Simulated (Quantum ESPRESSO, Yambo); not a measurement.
A series of runs on GaAs (F-43m).

```
Ga As
1.0
     0.00000    2.82685    2.82685
     2.82685    0.00000    2.82685
     2.82685    2.82685    0.00000
Ga As
1 1
Cartesian
  0.0000 0.0000 0.0000
  1.4134 1.4134 1.4134
```

The cell and positions come from the Crystallography Open Database and are kept as given unless a step says otherwise.

G0W0 on PBE (4×4×4 mesh, Godby-Needs plasmon pole) with the bands raised and the other setting held. Program: Yambo 5.3.0.

```
                             run  1000 / bands  G0W0 gap (eV)
427 bands, screening to 210.9 eV         2.342          1.112
312 bands, screening to 210.9 eV         3.205          1.124
210 bands, screening to 210.9 eV         4.762          1.141
124 bands, screening to 210.9 eV         8.065          1.176
 45 bands, screening to 210.9 eV         22.22          1.231
```

Q: Fit the values against 1000 / bands by a straight line and predict the withheld run, 72 bands, screening to 210.9 eV (1000 / bands = 13.89). How good is the prediction?

Least squares: the means are x = 8.119 and y = 1.157 eV; Σ(x − x̄)(y − ȳ) = 1.516 and Σ(x − x̄)² = 267.7, so the slope is 0.005665.

G0W0: 1.111 +0.00566 x eV, with an r.m.s. residual of 0.011 eV. It predicts 1.190 eV; the run gave 1.209 eV, a miss of +0.019 eV, 16 % of the range of the series. The form holds roughly.

With all rows in place the slope between neighbours lies between +0.002591 and +0.01359, so the series is no line and its intercept is not to be trusted; the two rows nearest to it give 1.080 eV.

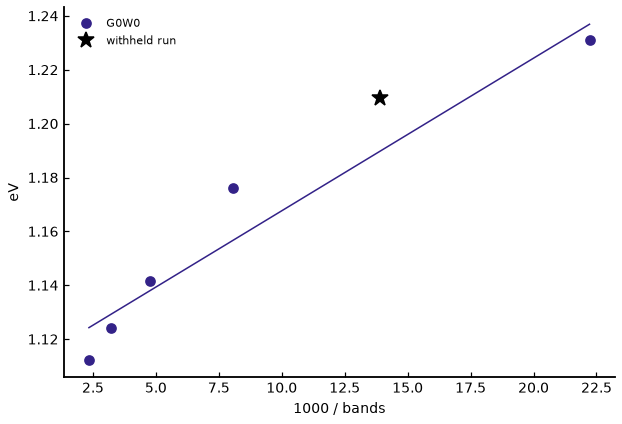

The fit and the withheld run.

Bands and cutoff are coupled, so one setting never gives the basis limit.

Limits: not at the basis limit; no spin-orbit coupling; coarse k mesh.

Measured cost of this study's runs, whether or not they are used above (PBE, GaAs, 2 atoms, cutoff 104 Ry), all on 4 MPI ranks of Arm Neoverse V2, shared host:

| program | run | k-mesh | bands | wall time |
| --- | --- | --- | --- | --- |
| Quantum ESPRESSO's pw.x | SCF | 6×6×6 | – | 12 s |
| Quantum ESPRESSO's pw.x | states at fixed density | 4×4×4 | 427 | 74 s |

Each time is that of one step. Some steps read the files of earlier runs, which need not all be listed here.

[Paths, hosts, dates, memory and timing lines, banners, echoed tables and standing remarks are left out of the program output.]

[Logs are printed without paths, hosts, clocks, repeated set-up lines and the standing remarks that a program may print on its own settings, such as how far it seeks lower states.]

[Runs of the session that timed out or met a known fault of the program may be left out.]

[Hosts, paths, dates, database ids (printed as entryN), source tags and the programs' standing remarks are cut or masked in the printed files.]

[This study's Quantum ESPRESSO runs used version 7.5.]
